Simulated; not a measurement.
# Spin waves in AlFe

AlFe (space group Pm3̄m, No. 221), a = 2.910 Å. Magnons computed with LDA in FLEUR, from exchange couplings between the atomic moments.

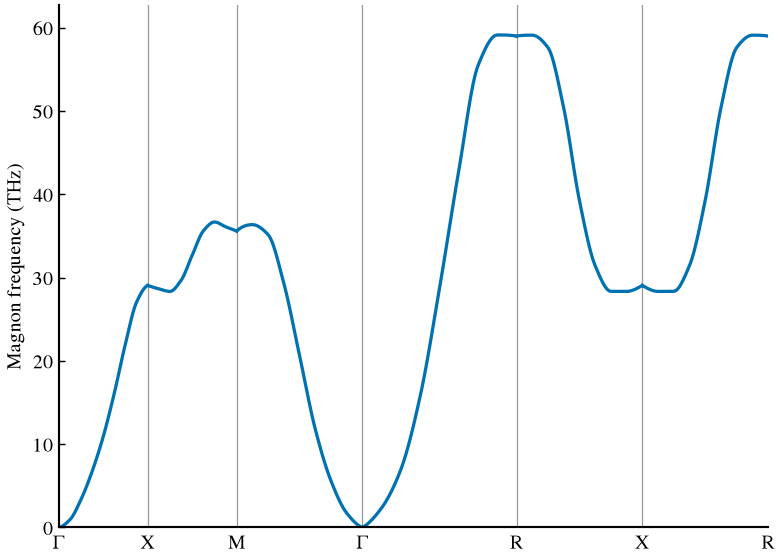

The order computed is ferromagnetic, with moments of 0.79 μB on Fe. The one branch reaches up to 59.13 THz, between R and Γ, about 13 % of the way from R. From Γ towards X the energy starts as the square of the wavevector, as it should in a ferromagnet. Spin–orbit coupling, which would open a small gap at Γ, and the damping by electron–hole excitations are left out. In a metal that damping can wash out the upper part of the spectrum.

Measured cost of this study's runs, whether or not they are used above (FLEUR, AlFe, 2 atoms), all on 4 MPI ranks of Arm Neoverse V1, shared host:

| run | level | k-mesh | q-mesh | wall time |
| --- | --- | --- | --- | --- |
| SCF | LDA, LAPW, spin-polarised | 8×8×8 | – | 2.4 min |
| force theorem on a stored density | LDA, LAPW | 12×12×12 | 6×6×6 | 22 min |

Each time is that of one step. Some steps read the files of earlier runs, which need not all be listed here.
